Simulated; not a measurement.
# Bands, cutoff and cost in G0W0 for GaGeTe (layers cut from the bulk crystal), part 2 of 2

Wanted: a G0W0 gap for GaGeTe (layers cut from the bulk crystal) that is converged in bands and cutoff, or an estimate of the limit.

G0W0 on PBE, plane waves, PAW; PAW set soft_1. Known limits of the many-body steps: not at the basis limit; coarse mesh for a sheet; no spin-orbit coupling.

So far. Step 2 (111 empty bands, screening to 19.5 eV): The gap on the mesh goes from 0.97 eV to 1.75 eV, a correction of +0.78 eV. The program marks an edge row as in doubt. Between the two edge states, bare exchange in place of the xc potential would open the gap by 4.73 eV, and correlation takes back 3.95 eV. Step 3 (315 empty bands, screening to 39 eV): Against the run with 6×6×1 mesh, 111 empty bands, screening to 19.5 eV, PAW set soft_1 files, the gap moves by −0.08 eV.

## (4) 678 empty bands, screening to 65 eV

Input file input.yaml:

```yaml
crystal:
  lattice:
    - [4.0721207881, 0.0, 0.0]
    - [-2.0360603941, 3.5265600498, 0.0]
    - [0.0, 0.0, 39.7]
  atoms:
    - { symbol: Te, position: [0.8863649167, 0.7727298333, 0.396238935] }
    - { symbol: Ga, position: [0.21969825, 0.4393965, 0.4283536047] }
    - { symbol: Ge, position: [0.21969825, 0.4393965, 0.4898808998] }
    - { symbol: Ge, position: [0.5530315833, 0.1060631667, 0.5101191002] }
    - { symbol: Ga, position: [0.5530315833, 0.1060631667, 0.5716463953] }
    - { symbol: Te, position: [0.8863649167, 0.7727298333, 0.603761065] }
  periodic: [true, true, false]
kpoints:
  mp_grid: { grid: [6, 6, 1] }
hamiltonian:
  xc: pbe
  pseudopotentials: { kind: paw, paw: { folder: soft_1 } }
scf:
  occupations: { method: fixed }
  convergence: { dr2_threshold: 1.0e-10 }
gw:
  n_empty_bands: 678
  ecut_chi: 65.0
  qp_bands: [v2, c2]
  qp_kpoints: band_edges
  screening: { model: contour_deformation }
```

Command:

```bash
dft run input.yaml --threads 4 --pin off --max-ram 17510MiB --backend cpu --events-out ev --progress --plain --runs-dir out
```

Numbers of over 12 decimals in the logs are rounded to 6 here.

Output:

```text
[...]
Crystal: 6 atoms, lattice volume = 570.115 Å³
Basis set: ecut = 420 eV, 11125 PW (Γ)
Bands: 52, of which v1, the nominal top of the filled ones, is band 43 counted from 1 (42 counted from 0)
Symmetry: 12 space group operations
[...]
k-points: 7 of 36
[...]
1    45     -2.6040    -8.9938    -3.5293   -12.8508  0.7243    -2.2692    -2.2763  root
[...]
6    42     -6.8847   -15.1098     2.0237   -12.5814  0.6794    -7.4106    -7.3893  root
     6    43     -6.5762   -15.3623     1.9059   -12.9753  0.6937    -7.0769    -7.0572  root
     6    44     -2.8604    -8.1433    -3.4545   -11.8717  0.7293    -2.5816    -2.5865  root
     6    45     -2.8604    -8.1433    -3.4545   -11.8717  0.7293    -2.5816    -2.5865  root
[key lines of the parts left out:]
SCF converged after 13 iterations
Free energy (F): -30117.551854 eV
Fermi energy:    -5.061956 eV
```

Run time: 12 min. Hardware: 4 threads of Arm Neoverse V1, shared host; peak memory 6.4 GiB.

Numbers from this step:

```
bands summed                                 : 721
plane waves in the screening matrix          : 707
G0W0 gap on the mesh                         : 1.727 eV
k of the valence top                         : 0, 0, 0
k of the conduction bottom                   : 0, 0, 0
starting gap on the mesh                     : 0.9719 eV
least direct G0W0 gap on the computed points : 1.727 eV
```

Against the run with 6×6×1 mesh, 315 empty bands, screening to 39 eV, PAW set soft_1 files, the gap moves by +0.06 eV.

## (5) Changing the k mesh: 3×3×1 mesh, 315 empty bands, screening to 39 eV, PAW set soft_1 files

Only the mesh changes. It samples the long-range screening, which converges on its own terms. Bands and cutoff differ from the step before, so it is read against an earlier run that matches them.

input.yaml: that of step 4 with these lines changed.

```diff
@@ -14,3 +14,3 @@
 kpoints:
-  mp_grid: { grid: [6, 6, 1] }
+  mp_grid: { grid: [3, 3, 1] }
 hamiltonian:
@@ -20,6 +20,5 @@
   occupations: { method: fixed }
-  convergence: { dr2_threshold: 1.0e-10 }
 gw:
-  n_empty_bands: 678
-  ecut_chi: 65.0
+  n_empty_bands: 315
+  ecut_chi: 39.0
   qp_bands: [v2, c2]
```

Output:

```text
[...]
Crystal: 6 atoms, lattice volume = 570.115 Å³
Basis set: ecut = 420 eV, 11125 PW (Γ)
Bands: 52, of which v1, the nominal top of the filled ones, is band 43 counted from 1 (42 counted from 0)
Symmetry: 12 space group operations
[...]
k-points: 3 of 9
[...]
0    44     -4.0313   -10.0773    -3.4903   -14.0617  0.7167    -3.5190    -3.5372  root
     0    45     -3.4133    -9.6516    -3.5315   -13.5872  0.7166    -2.9984    -3.0092  root
     1    42     -6.0100   -15.7288     2.1145   -13.6222  0.7005    -6.0021    -6.0021  root
     1    43     -5.7085   -14.5375     1.5522   -13.1492  0.7110    -5.5459    -5.5446  root
     1    44     -3.5181    -9.1679    -3.2271   -12.6633  0.7215    -3.2457    -3.2497  root
     1    45     -3.0121    -7.8361    -3.6376   -11.6572  0.7164    -2.8269    -2.8286  root
[key lines of the parts left out:]
SCF converged after 10 iterations
Free energy (F): -30116.757717 eV
Fermi energy:    -4.984142 eV
```

It took 41 s on 4 threads; peak memory 2.2 GiB.

Numbers from this step:

```
bands summed                                 : 358
plane waves in the screening matrix          : 305
G0W0 gap on the mesh                         : 1.376 eV
k of the valence top                         : 0, 0, 0
k of the conduction bottom                   : 0, 0, 0
starting gap on the mesh                     : 0.9529 eV
least direct G0W0 gap on the computed points : 1.376 eV
```

Against the run with 6×6×1 mesh, 315 empty bands, screening to 39 eV, PAW set soft_1 files, the gap moves by −0.29 eV.

## (6) Side by side

Times are wall times on 4 threads of Arm Neoverse V1, shared host, good to a factor of about two.

| mesh | files | frequency | bands summed | cutoff (eV) | start (eV) | G0W0 (eV) | time | host memory (GiB) |
| --- | --- | --- | --- | --- | --- | --- | --- | --- |
| 6×6×1 | PAW set soft_1 | contour deformation | 154 | 19.5 | 0.972 | 1.749 | 73 s | 1.5 |
| 6×6×1 | PAW set soft_1 | contour deformation | 358 | 39 | 0.972 | 1.670 | 3.2 min | 3.0 |
| 6×6×1 | PAW set soft_1 | contour deformation | 721 | 65 | 0.972 | 1.727 | 12 min | 6.4 |
| 3×3×1 | PAW set soft_1 | contour deformation | 358 | 39 | 0.953 | 1.376 | 41 s | 2.2 |

The parts of the quasiparticle energy at the two band edges (eV; QP = start + Σx + Σc − Vxc):

| run | edge | start | Σx | Σc | Vxc | Z | QP |
| --- | --- | --- | --- | --- | --- | --- | --- |
| 154 bands | valence top | -5.07 | -15.38 | 1.57 | -14.09 | 0.74 | -4.79 |
| 154 bands | conduction bottom | -4.09 | -10.66 | -2.38 | -14.09 | 0.74 | -3.04 |
| 358 bands | valence top | -5.07 | -15.38 | 1.24 | -14.09 | 0.73 | -5.12 |
| 358 bands | conduction bottom | -4.09 | -10.66 | -2.80 | -14.09 | 0.73 | -3.45 |
| 721 bands | valence top | -5.07 | -15.38 | 0.96 | -14.09 | 0.72 | -5.40 |
| 721 bands | conduction bottom | -4.09 | -10.66 | -3.01 | -14.09 | 0.73 | -3.67 |

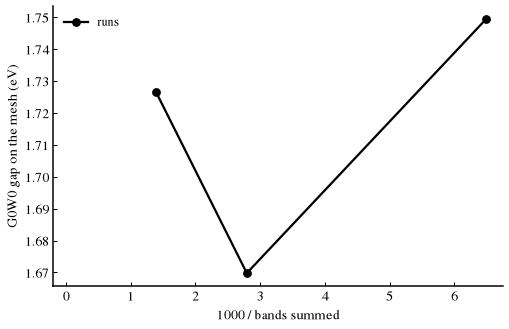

The gap against one over the number of bands.

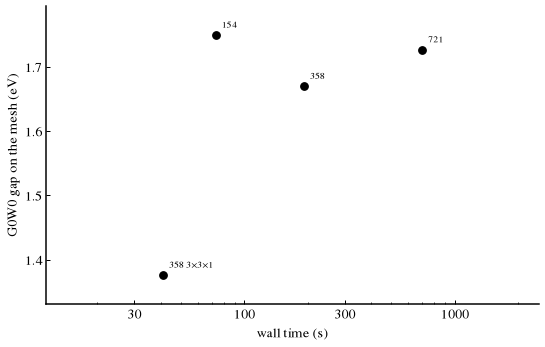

Result against wall time.

## (7) Outcome

```yaml
154_bands_19p5_ev: 1.749 eV
358_bands_39_ev: 1.670 eV
721_bands_65_ev: 1.727 eV
mesh_and_start: 6×6×1, PBE
```

What this shows: From 154 to 721 bands the gap moves by −0.02 eV while the time grows 9.6-fold. Σc changes by −0.61 eV at the valence top and −0.63 eV at the conduction bottom, so the levels themselves move more than the gap between them. The gap turns back along the series, so no limit is drawn from it. On the 3×3×1 mesh in place of 6×6×1 the gap differs by −0.29 eV, of which −0.02 eV is already in the start. The 6×6×1 mesh misses a band edge: over a band path and its finer mesh (run apart) the PBE gap is 0.91 eV, so the G0W0 gap over the zone may lie about 0.06 eV below its value on the mesh. The mesh in the plane is coarse for a sheet; gap and any exciton binding can still move on denser ones. The many-body steps are scalar-relativistic: spin-orbit coupling is not in them.

[Paths, hosts, dates, memory and timing lines, banners, echoed tables and standing remarks are left out of the program output.]

[Logs are printed without paths, hosts, clocks, repeated set-up lines and the standing remarks that a program may print on its own settings, such as how far it seeks lower states.]

[Runs of the session that timed out or met a known fault of the program may be left out.]

[Cells called generated may have been cut or substituted from an entry of the Crystallography Open Database or the Materials Project.]

[Hosts, paths, dates, database ids (printed as entryN), source tags and the programs' standing remarks are cut or masked in the printed files.]
